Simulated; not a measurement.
## A series of single points on Ti

System: Ti (P6₃/mmc, 2 atoms in the cell).
Method: Kohn-Sham DFT of a periodic cell, PBEsol, all-electron LAPW, scalar-relativistic, no spin polarisation.

The 5 runs differ only in the geometry, by a strain of the cell at fixed fractional positions. Against run 3, the strain is εzz = η. The structure derives from an entry of the Crystallography Open Database.

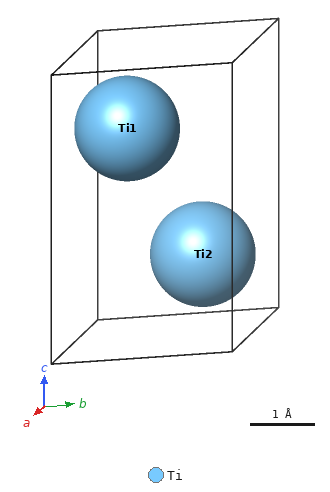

Figure 1. The structure of run 3 (spheres-only view of the cell of the calculation, seen slightly off an axis; atoms are numbered from 1 in the order of the input). An atom can appear more than once, as a periodic image.

### Input of run 3
```yaml
crystal:
  lattice:
    - [2.95, 0.0, 0.0]
    - [-1.475, 2.5547749412, 0.0]
    - [0.0, 0.0, 4.68]
  atoms:
    - { symbol: Ti, position: [0.6666666667, 0.3333333333, 0.75] }
    - { symbol: Ti, position: [0.3333333333, 0.6666666667, 0.25] }
kpoints:
  mp_grid: { grid: [10, 10, 6] }
scf:
  occupations: { method: fermi_dirac, width: 0.05 }
hamiltonian:
  xc: pbesol
  pseudopotentials: { kind: all_electron, lapw: { basis_error: 0.001 } }
output:
  forces: true
  stress: true
  eigenvalues: true
```

Command:
```bash
dft run input.yaml --threads 1 --pin off --max-ram 3072MiB --backend cpu --events-out ev --progress --plain --runs-dir out
```

Lattice vectors (Å) and fractional positions of run 3:
```
   2.950000    0.000000    0.000000
  -1.475000    2.554775    0.000000
   0.000000    0.000000    4.680000
Ti  0.666667  0.333333  0.750000
Ti  0.333333  0.666667  0.250000
```

Run 4 differs from it as follows:
```diff
-    - [0.0, 0.0, 4.68]
+    - [0.0, 0.0, 4.7736]
```

### Results, with one run withheld

| run | strain parameter η (%) | free energy per atom, from the lowest run given (meV) | pressure (GPa) |
| --- | --- | --- | --- |
| 1 | −4.0000 | 0.00 | −1.32 |
| 2 | −2.0000 | 1.75 | −3.66 |
| 3 | 0.0000 | 11.51 | −5.71 |
| 4 | 2.0000 | ? | ? |
| 5 | 4.0000 | 51.86 | −9.26 |

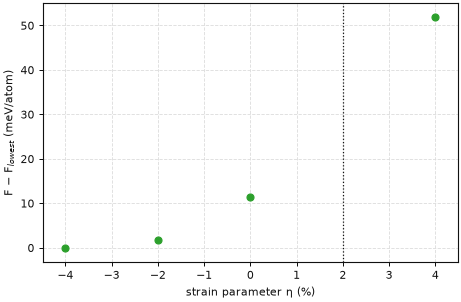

Figure 2. Free energy per atom of the runs given; the dotted line marks run 4.

Estimate the energy of run 4 from the others.

A quadratic polynomial in the coordinate, fitted to the 4 runs given, misses them by at most 0.23 meV per atom. With x = η + 0.5000, it reads F = 8.3145 + 5.5867 x + 0.91034 x² (meV per atom). At run 4 it gives 27.97 meV per atom, and the run itself gives 28.40. The fit has its minimum at η = −3.5685 %.

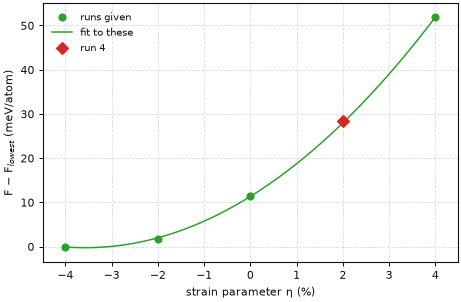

Figure 3. The fit and the withheld run.

### Output, shortened to warnings, some set-up lines, iterations and results (run 4)
```
Basis set: ecut = 214.3525431542962 eV, 263 PW (Γ), exchange–correlation at level 2
Symmetry: 24 space group operations
k-points: 56 of 600
Initial density: superposition of atomic densities (chi_scale 0.1, normalization cell)
[...]
SCF iter   1: F=—  HF=-46415.504113 eV  |F-HF|=—  |Δ(HF+E_count)|=         —  Δρ=2.50e-2  dr2=1.67e-1  ethr=6.91e-4  ⟨swp⟩=2.7  Hψ=6378  notcnv=0
SCF iter   2: F=—  HF=-46415.117678 eV  |F-HF|=—  |Δ(HF+E_count)|=   3.86e-1  Δρ=8.44e-3  dr2=2.73e-2  ethr=6.91e-4  ⟨swp⟩=3.0  Hψ=3341  notcnv=0
SCF iter   3: F=—  HF=-46415.085714 eV  |F-HF|=—  |Δ(HF+E_count)|=   3.20e-2  Δρ=5.66e-3  dr2=1.04e-2  ethr=1.14e-4  ⟨swp⟩=3.0  Hψ=3130  notcnv=0
SCF iter   4: F=—  HF=-46415.083572 eV  |F-HF|=—  |Δ(HF+E_count)|=         —  Δρ=5.20e-4  dr2=8.38e-5  ethr=3.49e-7  ⟨swp⟩=2.4  Hψ=4719  notcnv=0
SCF iter   5: F=—  HF=-46415.083555 eV  |F-HF|=—  |Δ(HF+E_count)|=   1.70e-5  Δρ=7.40e-5  dr2=1.64e-6  ethr=3.49e-7  ⟨swp⟩=2.0  Hψ=2850  notcnv=0
SCF iter   6: F=—  HF=-46415.083554 eV  |F-HF|=—  |Δ(HF+E_count)|=   1.20e-6  Δρ=9.41e-6  dr2=2.39e-8  ethr=6.84e-9  ⟨swp⟩=2.6  Hψ=2895  notcnv=0
SCF iter   7: F=-46415.083554 eV  HF=-46415.083554 eV  |F-HF|=8.00e-10  |Δ(HF+E_count)|=   6.30e-8  Δρ=7.51e-7  dr2=1.89e-10  ethr=9.97e-11  ⟨swp⟩=3.0  Hψ=3086  notcnv=0
SCF 1 converged in 7 iterations: F = -46415.083554 eV  dr2 = 1.89e-10
SCF converged after 7 iterations
Free energy (F): -46415.083554 eV
Harris-Foulkes:  -46415.083554 eV  (|F-HF|=8.00e-10)
Internal energy: -46415.063710 eV  (E = F + TS)
E sigma→0 (E₀):  -46415.073632 eV
Entropy (-TS):   -0.019844 eV (-9.922 meV/atom)
Fermi energy:    13.099340 eV
--- Per-component energies (eV) ---
  E_band       = -319.676603
  E_kinetic    = 46852.013256
  E_xc         = -2242.130630
  E_electrostatic = -91024.946337  (all electrons and nuclei)
  E_smearing   = -0.019844  (= −TS)
  E_closure    = 0.000000  (closes the sum)
  E_atoms      = -46400.709995  (free atoms, spherical and without spin; not in F)
  Σ components = -46415.083554   (vs F -46415.083554, Δ=0.00e0)
  Basis errors (estimates in eV, not in F): energy 1.2e-4 per atom: plane waves 7.7e-5 (3.9e-5 summed), levels above the bands 2.4e-16, relativity 5.5e-9, radial functions 4.0e-5, core shells 1.6e-8; eigenvalues (radial functions only) 1.1e-6; not estimated: angular momenta, meshes, grids; target …
--- Forces (eV/Å), atoms counted from 1 ---
  atom   1  Ti     0.00000000     0.00000000     0.00000000
  atom   2  Ti     0.00000000    -0.00000000     0.00000000
  max |Σ_I F_I| component: 0.00e0 eV/Å
--- Stress (GPa, compression-positive) ---
       -6.776498       0.000000       0.000000
        0.000000      -6.776498       0.000000
        0.000000       0.000000      -9.243605
  P = ⅓ Tr σ = -7.5989 GPa (-75.989 kbar)
```

Run times: 5 timed runs behind this (PBEsol single point; inputs of 2 atoms) took 7.8 to 9 s of wall time each (median 8.5 s), on one thread of Intel Xeon Platinum 8175M (Skylake/Cascade Lake). The hosts were shared, so the times are rough. The program was a development build.
